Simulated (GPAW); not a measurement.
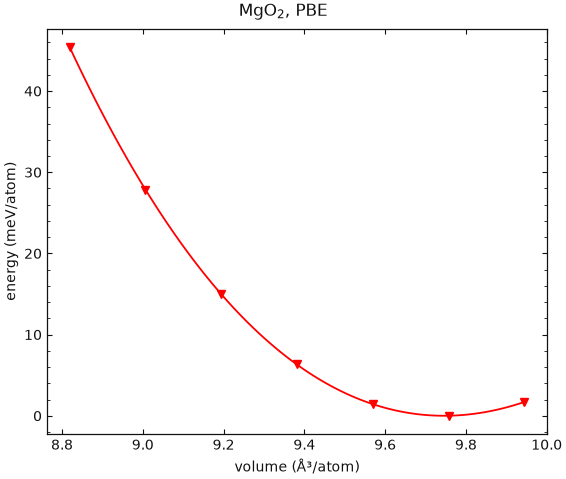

Plotted: energy against volume for MgO₂, space group Pa-3 (No. 205).

Structure:
```cif
data_structure
_symmetry_space_group_name_H-M 'P 1'
_symmetry_Int_Tables_number 1
_cell_length_a 4.8286
_cell_length_b 4.8286
_cell_length_c 4.8286
_cell_angle_alpha 90.000
_cell_angle_beta 90.000
_cell_angle_gamma 90.000
_cell_volume 112.58
loop_
_atom_site_label
_atom_site_type_symbol
_atom_site_fract_x
_atom_site_fract_y
_atom_site_fract_z
_atom_site_occupancy
Mg1 Mg 0.00000 0.00000 0.00000 1
Mg2 Mg 0.50000 0.00000 0.50000 1
Mg3 Mg 0.50000 0.50000 0.00000 1
Mg4 Mg 0.00000 0.50000 0.50000 1
O1 O 0.58942 0.91058 0.08942 1
O2 O 0.41058 0.08942 0.91058 1
O3 O 0.91058 0.08942 0.58942 1
O4 O 0.08942 0.91058 0.41058 1
O5 O 0.08942 0.58942 0.91058 1
O6 O 0.91058 0.41058 0.08942 1
O7 O 0.41058 0.41058 0.41058 1
O8 O 0.58942 0.58942 0.58942 1
```

Calculation (GPAW 26.7.0): PAW DFT in plane waves, on a grid or in atomic orbitals, no spin polarisation; energies at scaled volumes of the given cell, shape and fractions fixed, counted from the fit's minimum, third-order Birch-Murnaghan fit. Level: PBE.

- k mesh: 4×4×4
- occupations: Fermi–Dirac
- smearing width: 0.05 eV
- potentials: GPAW PAW data sets (gpaw data 1.2.1)
- wave cutoff: 800 eV
- program settings: basis pw

From this curve and the settings, what does the calculation give for the pressure at the same points?

The pressure falls from 16.91 GPa at volume 8.8189 Å³/atom to −2.89 GPa at 9.9447 Å³/atom, and changes sign near 9.73 Å³/atom.

| volume (Å³/atom) | pressure (GPa) |
| --- | --- |
| 8.8189 | 16.91 |
| 9.0065 | 12.72 |
| 9.1942 | 8.95 |
| 9.3818 | 5.52 |
| 9.5694 | 2.44 |
| 9.7571 | −0.36 |
| 9.9447 | −2.89 |

Keep in mind: coarse k mesh; shape and atomic fractions are frozen while scaling, which makes layered, chain and framework solids too stiff.

Timing: the PBE equation of state behind this (12 atoms in its input) took 7.6 min of wall time on one thread of Intel Xeon Platinum 8559C (Emerald Rapids). The host was shared with other jobs, which can slow a run.
